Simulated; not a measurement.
Input of the run:

```
crystal:
  lattice:
    - [4.227999646, 0.0, 0.0]
    - [-2.113999823, 3.6615551006, 0.0]
    - [0.0, 0.0, 7.3443191155]
  atoms:
    - { symbol: Eu, position: [0.0, 0.0, 0.0], spin: 7.0 }
    - { symbol: Al, position: [0.3333333333, 0.6666666667, 0.6383] }
    - { symbol: Al, position: [0.6666666667, 0.3333333333, 0.3617] }
    - { symbol: Ge, position: [0.3333333333, 0.6666666667, 0.2684] }
    - { symbol: Ge, position: [0.6666666667, 0.3333333333, 0.7316] }
basis:
  ecutwfc: 420
  ecutrho_ratio: 4
kpoints:
  mp_grid: { grid: [6, 6, 4] }
hamiltonian:
  xc: pbe
  hubbard: { sites: [{ species: Eu, l: f, u_eff: 6.0 }] }
scf:
  occupations: { method: gaussian, width: 0.05 }
  lower_state_search: "off"
output:
  forces: true
  stress: true
  eigenvalues: true
  populations: true
  hubbard: { sites: [{ species: Eu, l: f }] }
magnetization:
  spin_polarized: true
checkpoint:
  read: start.run
  write: ck
  compress: false
  write_wavefunctions: false
  write_every: 100000
```

Run as:
```bash
dft run input.yaml --threads 4 --pin off --max-ram 7168MiB --backend cpu --events-out ev --progress --plain --runs-dir out
```

How will the Eu f shell be filled?

Counting eigenvalues over 0.6 as filled, Eu has 7 filled f states (f⁷), 7 up and 0 down; the eigenvalues sum to 7.0.

The atoms aren't at rest in this cell (largest force 0.4 eV/Å), so the relaxed material can differ. The k mesh is coarse for this system. Spin-orbit coupling is left out, which matters for Eu. Open shells can settle in several states, and this one need not be the lowest.

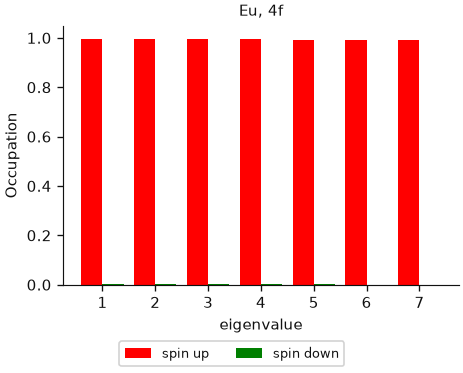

Eigenvalues of the local occupation matrix of the f shell (Löwdin-orthogonalised atomic projectors).

The PBE+U single point behind this (5 atoms in its input) took 3.2 s of wall time on 4 threads of Intel Xeon Platinum 8488C (Sapphire Rapids), with a peak memory of 0.68 GiB. The host was shared, and the program was a development build.
